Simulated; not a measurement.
# Single-point calculation of Sb

System: Sb (2 atoms in the cell).
Method: DFT PBE, scalar-relativistic, plane waves, PAW, no spin polarisation.

The structure derives from an entry of the Crystallography Open Database. It belongs to a series of runs on one base structure; here: ratio of the length along z to the lengths across it x 1.2, volume and fractional coordinates fixed. Figures and captions count atoms from 1; the log counts them from 0 in places.

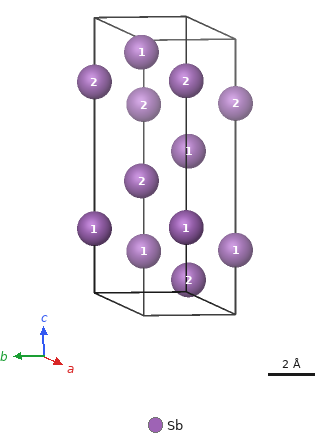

**Figure 1.** The structure as given in the input (spheres-only view of the cell 3 times as large as that of the calculation, set on its symmetry axes, seen at an oblique angle; atoms are numbered from 1 in the order of the input). An atom can appear more than once, as a periodic image.

### The input
```yaml
crystal:
  lattice:
    - [2.0237923961, 1.1684370847, 4.2278866706]
    - [-2.0237923961, 1.1684370847, 4.2278866706]
    - [0.0, -2.3368741693, 4.2278866706]
  atoms:
    - { symbol: Sb, position: [0.23364, 0.23364, 0.23364] }
    - { symbol: Sb, position: [0.76636, 0.76636, 0.76636] }
basis:
  ecutwfc: 420
kpoints:
  mp_grid: { grid: [18, 18, 18] }
hamiltonian:
  xc: pbe
scf:
  occupations: { method: gaussian, width: 0.15 }
output:
  forces: true
  stress: true
  eigenvalues: true
```

Run on 1 thread of Oxide Virtual Turin-like (Zen 5), 32 GiB of memory available, shared host.

Launch command:
```bash
dft run input.yaml --threads 1 --pin off --max-ram 2560MiB --backend cpu --events-out ev --progress --plain --runs-dir out
```

### The program's output
```
Engine: dft, x86_64-unknown-linux-gnu
Pseudopotentials: kind: paw
Pseudopotential: Sb, paw, valence charge 15, recommended cutoff 420 eV (normal), Sb.paw
Functional definition: PBE
  parameter kappa = 0.804
  parameter beta = 0.06672455060314922
  exchange = pbe_x(kappa = kappa, mu = beta*pi^2/3)
  correlation = pbe_c(beta = beta)
Crystal: 2 atoms, lattice volume = 59.985 Å³
Basis set: ecut = 420 eV, 1173 PW (Γ), exchange–correlation on 72×72×72 points (8 copies of the dense FFT grid, shifted against one another)
Bands: 19, of which v1, the nominal top of the filled ones, is band 15 counted from 1 (14 counted from 0)
Symmetry: 12 space group operations
Space group: R-3m (ITA 166), of the structure as read, at distance tolerance 3.9e-5 Å
k-points: 580 of 5832
Non-local potential: Sb, projectors of the file, l = 0: 2, l = 1: 2, l = 2: 2, l = 3: 2
PAW form: soft (Blöchl's): semilocal exchange-correlation on the pseudo side does not see the compensation charge
PAW one-centre angular grid: Sb, 590 points (default); XC on 64 Gauss nodes
Initial density: superposition of atomic densities (neutral atoms: chi_scale 0, normalization atom), corrected by the library's trained network
Initial wavefunctions: pseudopotential atomic-orbital guess
Functional: x = pbe(κ = 0.804, μ = 0.2195149727645171), c = pbe(β = 0.06672455060314922)
SCF iter   1: F=—  HF=-12968.831719 eV  |F-HF|=—  |Δ(HF+E_count)|=         —  Δρ=1.30e-3  dr2=7.49e-4  ethr=1.77e-3  ⟨swp⟩=5.9  Hψ=54938  notcnv=0
preconditioner: auto → Kerker (q_TF=auto, 2.431 Å⁻¹)  [metal: Δε(μ)=0.027 eV  Ē_g=8.598 eV  σ=0.150 eV  W_gap=0.10  n_scr=14 (ndim 8)  ℏωp=15.2 eV  f_vac=0.002  D(μ)=0.61/eV (n_scr^D=0)]
SCF iter   2: F=—  HF=-12968.830667 eV  |F-HF|=—  |Δ(HF+E_count)|=   1.05e-3  Δρ=7.22e-4  dr2=2.19e-4  ethr=2.50e-6  ⟨swp⟩=2.2  Hψ=24478  notcnv=0
SCF iter   3: F=—  HF=-12968.830815 eV  |F-HF|=—  |Δ(HF+E_count)|=   1.48e-4  Δρ=3.31e-4  dr2=5.64e-5  ethr=7.29e-7  ⟨swp⟩=3.0  Hψ=19923  notcnv=0
SCF iter   4: F=—  HF=-12968.830860 eV  |F-HF|=—  |Δ(HF+E_count)|=   4.41e-5  Δρ=9.81e-5  dr2=7.70e-6  ethr=1.88e-7  ⟨swp⟩=2.0  Hψ=13921  notcnv=0
SCF iter   5: F=—  HF=-12968.830862 eV  |F-HF|=—  |Δ(HF+E_count)|=   2.25e-6  Δρ=2.36e-5  dr2=5.30e-7  ethr=2.57e-8  ⟨swp⟩=3.0  Hψ=19815  notcnv=0
SCF iter   6: F=-12968.830862 eV  HF=-12968.830862 eV  |F-HF|=1.12e-8  |Δ(HF+E_count)|=   1.59e-7  Δρ=9.14e-6  dr2=3.70e-8  ethr=3.33e-10  ⟨swp⟩=6.4  Hψ=56428  notcnv=0
SCF 1 converged in 6 iterations: F = -12968.830862 eV  dr2 = 3.70e-8
  greatest PAW one-centre occupation: 0.996 electrons in one spin orbital (limit 2), on the Sb atom at site 1 (counted from 0), in its partial waves of l = 2
```

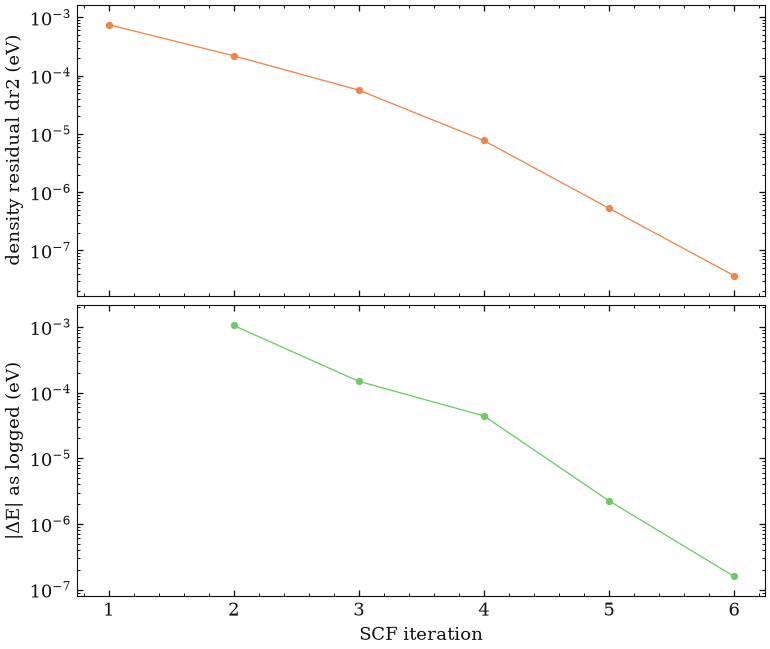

**Figure 2.** Convergence of the self-consistent field: density residual dr2 and size of the energy change against the SCF iteration. The residual falls at every step.

```
SCF converged after 6 iterations
Free energy (F): -12968.830862 eV
Harris-Foulkes:  -12968.830862 eV  (|F-HF|=1.12e-8)
Internal energy: -12968.823951 eV  (E = F + TS)
E sigma→0 (E₀):  -12968.827407 eV
Entropy (-TS):   -0.006911 eV (-3.455 meV/atom)
Fermi energy:    10.041585 eV
--- Per-component energies (eV) ---
  E_band       = -335.072451
  E_kinetic    = 414.528494
  E_local      = -3189.362364  (includes V_loc(G=0)·N_el)
  E_nonlocal   = 724.398279
  E_hartree    = 1448.367250
  E_xc         = -277.169337
  E_vxc        = -192.860229  (∫ρ·V_xc dr)
  E_paw        = -9150.527143  (= ΣΔE_a)
  E_vpaw       = -988.516391  (= ΣTr[D̂ρ^β])
  E_aug_tail   = -0.000003  (compensation charges beyond the density's cutoff)
  E_ewald      = -2939.059127
  E_smearing   = -0.006911  (= −TS)
  E_closure    = -0.000000  (closes the sum)
  Σ components = -12968.830862   (vs F -12968.830862, Δ=0.00e0)
--- Forces (eV/Å), atoms counted from 1 ---
  atom   1  Sb     0.00000000    -0.00000000    -0.02726255
  atom   2  Sb    -0.00000000     0.00000000     0.02726255
  max |Σ_I F_I| component: 3.47e-18 eV/Å
--- Stress (GPa, compression-positive) ---
        4.995385      -0.000000      -0.000000
       -0.000000       4.995385      -0.000000
       -0.000000      -0.000000       0.604225
  P = ⅓ Tr σ = 3.5317 GPa (35.317 kbar)
--- Band table (eV; the first three rows and the last of 580) ---
  k-point 0: bands = ["-19.2526", "-19.2526", "-19.1601", "-19.1562", "-19.1562", "-19.0499", "-19.0483", "-19.0483", "-18.9688", "-18.9688", "-2.6114", "4.7647", "6.8930", "9.2614", "9.2614", "12.6288", "12.9803", "12.9803", "15.7526"]
  k-point 1: bands = ["-19.2515", "-19.2507", "-19.1594", "-19.1559", "-19.1552", "-19.0504", "-19.0489", "-19.0486", "-18.9710", "-18.9698", "-2.5738", "4.6859", "6.9524", "9.1028", "9.2287", "12.7322", "12.8487", "12.9122", "15.5239"]
  k-point 2: bands = ["-19.2484", "-19.2450", "-19.1580", "-19.1541", "-19.1522", "-19.0521", "-19.0508", "-19.0494", "-18.9774", "-18.9727", "-2.4610", "4.4581", "7.1037", "8.7544", "9.1389", "12.4279", "12.7152", "12.9075", "15.2624"]
  k-point 579: bands = ["-19.2186", "-19.2186", "-19.1500", "-19.1455", "-19.1455", "-19.0581", "-19.0581", "-19.0581", "-19.0045", "-19.0045", "-1.5500", "0.9543", "9.6951", "9.6951", "11.0717", "11.2804", "11.2804", "11.9661", "16.4242"]
```

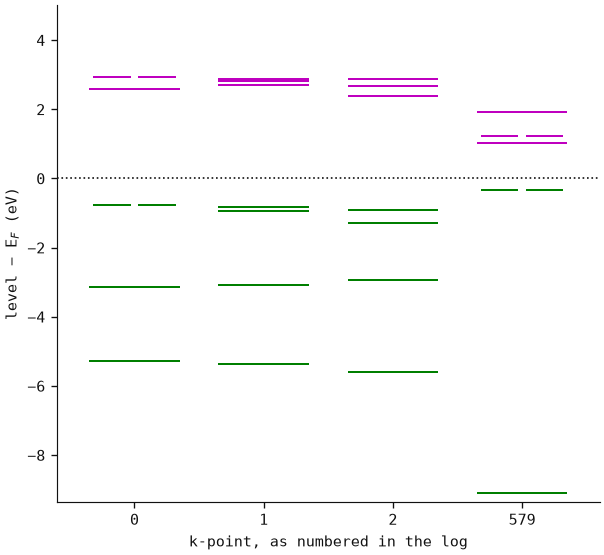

**Figure 3.** Kohn–Sham levels near the Fermi level (dotted) at the few k-points that the log prints; levels within 0.02 eV of each other stand side by side. The system is metallic on the full mesh.

### Summary

- outcome: converged
- space group (tolerance 0.01 Å): R-3m (166)
- electrons treated: 30
- free energy: −12968.8309 eV
- Fermi energy: 10.042 eV
- gap on the k-point mesh: none (metallic)
- pressure: 3.53 GPa
- largest force (length of the vector): 0.027 eV/Å
- wall time: 30 s
- peak memory: 0.8 GiB
